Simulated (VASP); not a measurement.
# Electron bands of SnAs

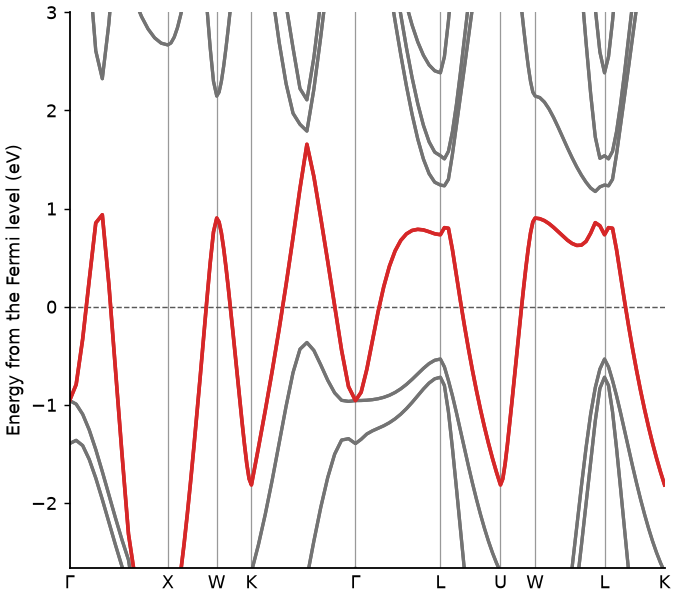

SnAs, cubic, space group Fm3̄m (No. 225), a = 5.719 Å. The plot shows bands taken from a PBEsol calculation with spin–orbit coupling by VASP (7 × 7 × 7 k-points). Zero is the Fermi level.

There is no gap: one band passes through the Fermi level on the path, each holding both spins. It runs from −3.20 eV at X to 1.66 eV between Γ and K (about 47 % of the way from Γ).

Measured cost: 70 s on 2 MPI ranks of AMD EPYC 9R45 (Zen 5), shared host (VASP, SCF and bands, PBEsol, spin-orbit, SnAs, 2 atoms, k-mesh 7×7×7, cutoff 400 eV).
